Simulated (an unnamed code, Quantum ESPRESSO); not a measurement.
## CsI (Pm-3m): converging a phonon run: the same in the unnamed code

unnamed code; DFT PBEsol, scalar-relativistic, plane waves, norm-conserving pseudopotentials of its library (PseudoDojo's, some remade).

The same cell goes through another code at the same cutoff. The files are of one family, but the unnamed code's library holds files of its own making for some heavy elements, so those for I may differ. Its k mesh is centred on Γ.

The input, input.yaml:

```yaml
crystal:
  lattice:
    - [4.5079076312, 0.0, 0.0]
    - [0.0, 4.5079076312, 0.0]
    - [0.0, 0.0, 4.5079076312]
  atoms:
    - { symbol: Cs, position: [0.0, 0.0, 0.0] }
    - { symbol: I, position: [0.5, 0.5, 0.5] }
kpoints:
  mp_grid: { grid: [4, 4, 4] }
hamiltonian:
  xc: pbesol
  pseudopotentials: { kind: nc, accuracy: standard }
scf:
  occupations: { method: fixed }
output:
  eigenvalues: true
basis:
  ecutwfc: 952.399
phonons:
  method: dfpt
  dielectric: true
  rigid_motions: translations
```

On the command line:

```sh
> dft run input.yaml --threads 2 --pin off --max-ram 4096MiB --backend cpu --events-out ev --progress --plain --runs-dir out
```

**Question.** What does this run give for the lowest optical zone-centre mode, mean static dielectric constant, high-frequency dielectric tensor and static dielectric tensor?

Cubic symmetry reduces a second-rank tensor to one number. Polar modes add to the electronic screening, so the static value lies above ε∞ (3.50 on average), here by 4.33. 2 atoms give 3 optical modes at Γ; symmetry groups them and decides which can show, and 1 distinct line is stronger than 1 % of the strongest.

This step gave:

* sum-rule residual before enforcement: 1.33e-4 eV/Å²
* miss of the charge sum rule: 0.003650 e
* estimated error of the dielectric tensor: 0.01042
* estimated error of the Born charges: 0.01232 e
* highest optical zone-centre mode (no LO-TO term): 57.77 cm⁻¹
* lowest optical zone-centre mode: 57.77 cm⁻¹
* mean high-frequency dielectric constant: 3.498
* largest Born charge in size (third of the trace): 1.321 e
* mean static dielectric constant: 7.826
* highest mode moved by the LO-TO term: 86.41 cm⁻¹

Transverse modes. Lines of the infrared spectrum (strongest = 100):

```
position (cm⁻¹)  label  IR intensity ((D/Å)²/amu), degenerate modes summed, relative
             58    T1u                                                           100
```

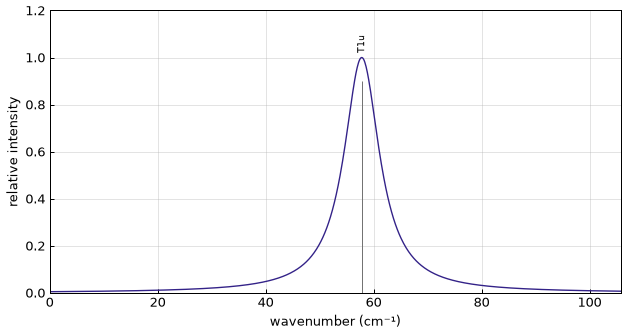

The infrared spectrum, broadened with Lorentzians of width 8 cm⁻¹; bars mark the lines.

The log warns that the force constants on this k mesh are to be taken as unconverged.

Cost of the run (unnamed code, DFPT phonons, PBEsol, CsI, 2 atoms, k-mesh 4×4×4, cutoff 952.4 eV): 20 s of wall time on 2 threads of AMD EPYC 9R14 (Zen 4), shared host.

[Host names and launcher messages were left out of these logs when they were recorded.]

[Logs are printed without paths, hosts, clocks, repeated set-up lines and the standing remarks that a program may print on its own settings, such as how far it seeks lower states.]

[Hosts, paths, dates, database ids (printed as entryN), source tags and the programs' standing remarks are cut or masked in the printed files.]

[This study's Quantum ESPRESSO runs used version 7.5.]
